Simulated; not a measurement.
# C₂H₆F₂OSi: single points with varied inputs, part 2 of 2

Gaussian basis; the settings change from run to run.

### Step 6. BHLYP/def2-mTZVP

This run has charge -1, multiplicity 2, D4 dispersion, high accuracy.

File in.yaml:

```yaml
crystal:
  periodic: [false, false, false]
  atoms:
    - {symbol: C, position_ang: [-0.286550, -0.949829, 1.268998]}
    - {symbol: C, position_ang: [0.705656, -0.564449, 0.171533]}
    - {symbol: Si, position_ang: [0.204406, 0.911159, -0.802270]}
    - {symbol: O, position_ang: [-1.216645, 0.632001, -1.532470]}
    - {symbol: F, position_ang: [1.309284, 1.290281, -1.881042]}
    - {symbol: F, position_ang: [0.085843, 2.200340, 0.123321]}
    - {symbol: H, position_ang: [0.057829, -1.828105, 1.818898]}
    - {symbol: H, position_ang: [-1.268103, -1.181869, 0.851025]}
    - {symbol: H, position_ang: [-0.418276, -0.139555, 1.989450]}
    - {symbol: H, position_ang: [1.693967, -0.359665, 0.596933]}
    - {symbol: H, position_ang: [0.845555, -1.393332, -0.530530]}
    - {symbol: H, position_ang: [-1.635965, 1.328021, -2.039946]}
basis:
  gaussian: {orbitals: def2-mTZVP}
total_charge: -1
magnetization: {spin_polarized: true, initial_magnetization: 1}
hamiltonian: {xc: {name: BHLYP}, dispersion: d4}
accuracy: high
output: {forces: true}
```

Command:

```bash
> dft run in.yaml --threads 4 --pin off --events-out ev --progress --plain --max-ram 10444MiB
```

Standard output:

```text
Functional definition: BHLYP
  name "BHLYP"
  cite "Becke, J. Chem. Phys. 98, 1372 (1993) doi:10.1063/1.464304"
  cite "Becke, Phys. Rev. A 38, 3098 (1988) doi:10.1103/PhysRevA.38.3098"
  cite "Lee, Yang & Parr, Phys. Rev. B 37, 785 (1988) doi:10.1103/PhysRevB.37.785"
  parameter a = 0.5
  exchange = (1 - a)*b88_x + a*exact_x
  correlation = lyp_c
2870 factors; integrals over basis functions are off by at most 1.5e-8 eV
mean field evaluation 1: about -17527.3498 eV, gradient 3.7e1 eV
mean field evaluation 2: about -17527.5309 eV, gradient 3.8e1 eV
mean field evaluation 4: about -17533.0948 eV, gradient 2.2e0 eV
mean field evaluation 8: about -17533.1911 eV, gradient 2.3e-1 eV
mean field evaluation 16: about -17533.1938 eV, gradient 3.9e-3 eV
mean field evaluation 32: about -17533.1938 eV, gradient 2.4e-7 eV
mean field -17533.19378708 eV, -644.3329872498 hartree, gradient 9.1e-8 eV, S^2 0.750714; 4 other end points of the search recorded, 0 dependent functions left out
the calculation of the forces begins
reference -17533.19381916 eV, -644.3329884286 hartree; 30, 29 occupied and 110, 111 virtual orbitals, 2870 factors
Total energy: -17533.52501585 eV, -644.3451596824 hartree
Atom 0 at    -0.286550    -0.949829     1.268998 Å, force    -0.076067    -0.014012     0.066390 eV/Å
Atom 1 at     0.705656    -0.564449     0.171533 Å, force     0.367365    -0.010449     0.014815 eV/Å
Atom 2 at     0.204406     0.911159    -0.802270 Å, force    -1.808500    -0.038046    -0.703937 eV/Å
Atom 3 at    -1.216645     0.632001    -1.532470 Å, force     0.864587    -1.533778     1.070596 eV/Å
Atom 4 at     1.309284     1.290281    -1.881042 Å, force     0.737571    -0.022773    -0.042037 eV/Å
Atom 5 at     0.085843     2.200340     0.123321 Å, force     0.424184     0.360625     0.470019 eV/Å
Atom 6 at     0.057829    -1.828105     1.818898 Å, force     0.041149     0.041683    -0.067051 eV/Å
Atom 7 at    -1.268103    -1.181869     0.851025 Å, force     0.179617     0.083177     0.025464 eV/Å
Atom 8 at    -0.418276    -0.139555     1.989450 Å, force     0.012548    -0.101311    -0.144113 eV/Å
Atom 9 at     1.693967    -0.359665     0.596933 Å, force     0.056856    -0.172734     0.210390 eV/Å
Atom 10 at     0.845555    -1.393332    -0.530530 Å, force    -0.054102     0.090494     0.084132 eV/Å
Atom 11 at    -1.635965     1.328021    -2.039946 Å, force    -0.745206     1.317123    -0.984667 eV/Å
Dipole moment:     0.593215    -0.222443     0.453068 e Å
```

It took 13 s on 4 threads of Arm Neoverse V2, shared host; peak memory 0.93 GiB.

Largest force 2.061 eV/Å, ⟨S²⟩ 0.751.

### Step 7. wB97X/aug-cc-pVTZ

Set apart from the defaults: charge +1, multiplicity 2, restricted open-shell orbitals.

Edit in.yaml of step 6 so:

```diff
@@ -16,7 +16,5 @@
 basis:
-  gaussian: {orbitals: def2-mTZVP}
-total_charge: -1
-magnetization: {spin_polarized: true, initial_magnetization: 1}
-hamiltonian: {xc: {name: BHLYP}, dispersion: d4}
-accuracy: high
-output: {forces: true}
+  gaussian: {orbitals: aug-cc-pVTZ}
+total_charge: 1
+magnetization: {spin_polarized: false, initial_magnetization: 1}
+hamiltonian: {xc: {name: wB97X}}
```

Launched as before.

Standard output:

```text
Functional definition: wB97X
  name "wB97X"
  cite "Chai & Head-Gordon, J. Chem. Phys. 128, 084106 (2008) doi:10.1063/1.2834918"
  cite "Becke, J. Chem. Phys. 107, 8554 (1997) doi:10.1063/1.475007"
  parameter omega = 0.3/bohr
  parameter cx = 0.157706
  parameter cx1 = 0.726479
  parameter cx2 = 1.04760
  parameter cx3 = -5.70635
  parameter cx4 = 13.2794
  parameter css1 = -4.33879
  parameter css2 = 18.2308
  parameter css3 = -31.7430
  parameter css4 = 17.2901
  parameter cos1 = 2.37031
  parameter cos2 = -11.3995
  parameter cos3 = 6.58405
  parameter cos4 = -3.78132
  # The coefficients of nought are those of the uniform gas.
  exchange = spin_sum(e_x_unif_sr(omega)*poly(b97_u_x, 1 - cx, cx1, cx2, cx3, cx4)) + cx*exact_x_sr(omega)
      + exact_x_lr(omega)
  correlation = spin_sum(e_c_pw_same_spin*poly(b97_u_same, 1, css1, css2, css3, css4))
      + integral(e_c_pw_opposite_spin*poly(b97_u_opposite, 1, cos1, cos2, cos3, cos4))
1746 factors; their error is unknown
593 factors; integrals over basis functions are off by at most 1.6e-5 eV
mean field evaluation 1: about -17513.5400 eV, gradient 9.2e1 eV
mean field evaluation 2: about -17505.5517 eV, gradient 1.1e2 eV
mean field evaluation 4: about -17525.7905 eV, gradient 1.2e1 eV
mean field evaluation 8: about -17526.1918 eV, gradient 2.2e-1 eV
mean field evaluation 16: about -17526.1978 eV, gradient 3.1e-3 eV
mean field evaluation 32: about -17526.1977 eV, gradient 4.6e-5 eV
mean field -17526.19774895 eV, -644.0758875902 hartree, gradient 4.6e-5 eV, S^2 0.750000; 8 other end points of the search recorded, 0 dependent functions left out
reference -17526.19770401 eV, -644.0758859390 hartree; 29, 28 occupied and 389, 390 virtual orbitals, 1746 factors
Total energy: -17526.19770401 eV, -644.0758859390 hartree
```

Wall time 1.9 min (4 threads of Arm Neoverse V2, shared host); peak memory 3.8 GiB.

### Step 8. SPW92/def2-mTZVP

Set apart from the defaults: the search for lower states set to full.

Edit in.yaml of step 7 so:

```diff
@@ -16,5 +16,4 @@
 basis:
-  gaussian: {orbitals: aug-cc-pVTZ}
-total_charge: 1
-magnetization: {spin_polarized: false, initial_magnetization: 1}
-hamiltonian: {xc: {name: wB97X}}
+  gaussian: {orbitals: def2-mTZVP}
+hamiltonian: {xc: {name: SPW92}}
+scf: {lower_state_search: full}
```

Launched as before.

Standard output:

```text
Functional definition: SPW92
  name "SPW92"
  cite "Dirac, Proc. Camb. Phil. Soc. 26, 376 (1930) doi:10.1017/S0305004100016108"
  cite "Slater, Phys. Rev. 81, 385 (1951) doi:10.1103/PhysRev.81.385"
  cite "Perdew & Wang, Phys. Rev. B 45, 13244 (1992) doi:10.1103/PhysRevB.45.13244"
  exchange = slater_x
  correlation = pw_c
1284 factors; their error is unknown
mean field evaluation 1: about -17419.4315 eV, gradient 1.0e2 eV
mean field evaluation 2: about -17376.4350 eV, gradient 1.7e2 eV
mean field evaluation 4: about -17438.0493 eV, gradient 1.7e1 eV
mean field evaluation 8: about -17438.4929 eV, gradient 2.4e-1 eV
mean field evaluation 16: about -17438.4443 eV, gradient 3.2e-4 eV
mean field -17438.44427940 eV, -640.8510070660 hartree, gradient 6.5e-5 eV, S^2 0.000000; 0 other end points of the search recorded, 0 dependent functions left out
reference -17438.44431879 eV, -640.8510085136 hartree; 29, 29 occupied and 111, 111 virtual orbitals, 1284 factors
Total energy: -17438.44431879 eV, -640.8510085136 hartree
```

It took 0.75 s on 4 threads of Arm Neoverse V2, shared host.

### Step 9. RPA/def2-TZVPD

Set apart from the defaults: correlated electrons set to outside_noble_gas, high accuracy.

Edit in.yaml of step 8 so:

```diff
@@ -16,4 +16,5 @@
 basis:
-  gaussian: {orbitals: def2-mTZVP}
-hamiltonian: {xc: {name: SPW92}}
-scf: {lower_state_search: full}
+  gaussian: {orbitals: def2-TZVPD}
+hamiltonian: {xc: {name: HF}}
+correlation: {method: rpa, electrons: outside_noble_gas}
+accuracy: high
```

Same command.

Standard output:

```text
Functional definition: HF
  name "HF"
  cite "Fock, Z. Phys. 61, 126 (1930) doi:10.1007/BF01340294"
  parent pbe
  exchange = exact_x
  correlation = 0
4734 factors; integrals over basis functions are off by at most 3.9e-9 eV
mean field evaluation 1: about -17472.7312 eV, gradient 5.2e1 eV
mean field evaluation 2: about -17472.8241 eV, gradient 5.2e1 eV
mean field evaluation 4: about -17477.6289 eV, gradient 3.7e0 eV
mean field evaluation 8: about -17477.6809 eV, gradient 2.5e-1 eV
mean field evaluation 16: about -17477.6812 eV, gradient 7.6e-9 eV
mean field -17477.68118154 eV, -642.2929366238 hartree, gradient 7.4e-9 eV, S^2 0.000000; 0 other end points of the search recorded, 0 dependent functions left out
10 core orbitals not correlated: weight in the atoms' cores, before any rotation towards them, 1.000 or more for the frozen orbitals, at most 0.000 for the correlated occupied ones
reference -17477.68118154 eV, -642.2929366238 hartree; 19, 19 occupied and 262, 262 virtual orbitals, 4734 factors
Total energy: -17515.72254385 eV, -643.6909309034 hartree
```

Run time: 38 s. Hardware: 4 threads of Arm Neoverse V2, shared host; peak memory 3 GiB.

### Step 10. HSE06/aug-pcseg-2

Options: density fitting with def2-universal-jkfit, D3(BJ) with three-body dispersion, high accuracy.

Edit in.yaml of step 9 so:

```diff
@@ -16,5 +16,4 @@
 basis:
-  gaussian: {orbitals: def2-TZVPD}
-hamiltonian: {xc: {name: HF}}
-correlation: {method: rpa, electrons: outside_noble_gas}
+  gaussian: {orbitals: aug-pcseg-2, fitting: {mean_field: def2-universal-jkfit}}
+hamiltonian: {xc: {name: HSE06}, dispersion: d3bjatm}
 accuracy: high
```

Launched as before.

Standard output:

```text
Functional definition: HSE06
  name "HSE06"
  cite "Heyd, Scuseria & Ernzerhof, J. Chem. Phys. 118, 8207 (2003) doi:10.1063/1.1564060"
  cite "Krukau, Vydrov, Izmaylov & Scuseria, J. Chem. Phys. 125, 224106 (2006) doi:10.1063/1.2404663"
  cite "Heyd & Scuseria, J. Chem. Phys. 120, 7274 (2004) doi:10.1063/1.1668634"
  cite "Ernzerhof & Perdew, J. Chem. Phys. 109, 3313 (1998) doi:10.1063/1.476928"
  cite "Perdew, Burke & Ernzerhof, Phys. Rev. Lett. 77, 3865 (1996) doi:10.1103/PhysRevLett.77.3865"
  parent pbe
  parameter a = 0.25
  parameter omega = 0.11/bohr
  # The whole range is PBE's own exchange, as in plane waves. The composition of these papers is wPBEh.
  exchange = pbe_x - a*pbe_x_sr(omega) + a*exact_x_sr(omega)
  correlation = pbe_c
617 factors; integrals over basis functions are off by at most 1.0e0 eV
617 factors; integrals over basis functions are off by at most 1.5e-6 eV
mean field evaluation 1: about -17512.6528 eV, gradient 8.7e1 eV
mean field evaluation 2: about -17498.8605 eV, gradient 1.2e2 eV
mean field evaluation 4: about -17526.6674 eV, gradient 7.0e0 eV
mean field evaluation 8: about -17526.7497 eV, gradient 1.1e-1 eV
mean field evaluation 16: about -17526.7498 eV, gradient 1.5e-5 eV
mean field -17526.74975673 eV, -644.0961735020 hartree, gradient 1.6e-8 eV, S^2 0.000000; 0 other end points of the search recorded, 0 dependent functions left out
reference -17526.74976505 eV, -644.0961738080 hartree; 29, 29 occupied and 389, 389 virtual orbitals, 617 factors
Total energy: -17526.90524647 eV, -644.1018876448 hartree
```

Wall time 14 s (4 threads of Arm Neoverse V2, shared host); peak memory 1.6 GiB.

### Step 11. The runs in one table

| level | charge | multiplicity | geometry | functions | energy (eV) | time |
| --- | --- | --- | --- | --- | --- | --- |
| PBE-QIDH/cc-pVDZ | 1 | 2 | relaxed | 118 | -17504.628 | 8 s |
| revPBE/def2-SVPD | 0 | 1 | relaxed, point charge | 181 | -17521.461 | 7 s |
| PBE/aug-pcseg-2 | 0 | 1 | relaxed, point charge | 418 | -17526.631 | 5.5 s |
| wPBEh/6-31++G** | 0 | 1 | shaken | 154 | -17523.617 | 2.8 s |
| BHLYP/def2-mTZVP | -1 | 2 | relaxed | 140 | -17533.525 | 13 s |
| wB97X/aug-cc-pVTZ | 1 | 2 | relaxed | 418 | -17526.198 | 1.9 min |
| SPW92/def2-mTZVP | 0 | 1 | relaxed | 140 | -17438.444 | 0.75 s |
| RPA/def2-TZVPD | 0 | 1 | relaxed | 291 | -17515.723 | 38 s |
| HSE06/aug-pcseg-2 | 0 | 1 | relaxed | 418 | -17526.905 | 14 s |

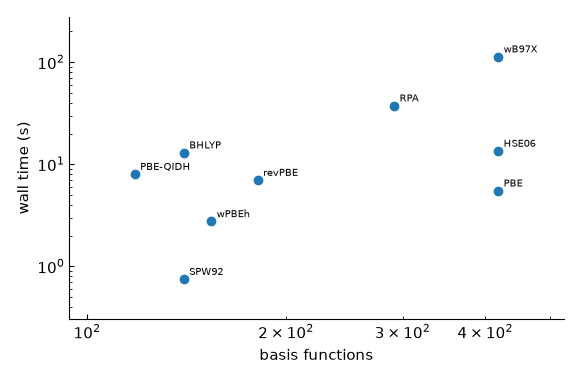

Wall time against the number of basis functions (shared host).

### Step 12. Summary of results

What follows sums up all 2 parts.

| quantity | value |
| --- | --- |
| runs | 9 |
| quickest | SPW92/def2-mTZVP, 0.75 s |
| slowest | wB97X/aug-cc-pVTZ, 1.9 min |
| spread of total energies, same state and geometry | 88.5 eV |

What this shows: Run time spans a factor of 151, from SPW92/def2-mTZVP to wB97X/aug-cc-pVTZ. The jobs differ in tasks and options as well as level. Total energies at one charge and spin differ by 88 eV between levels, so only differences within one level mean anything.
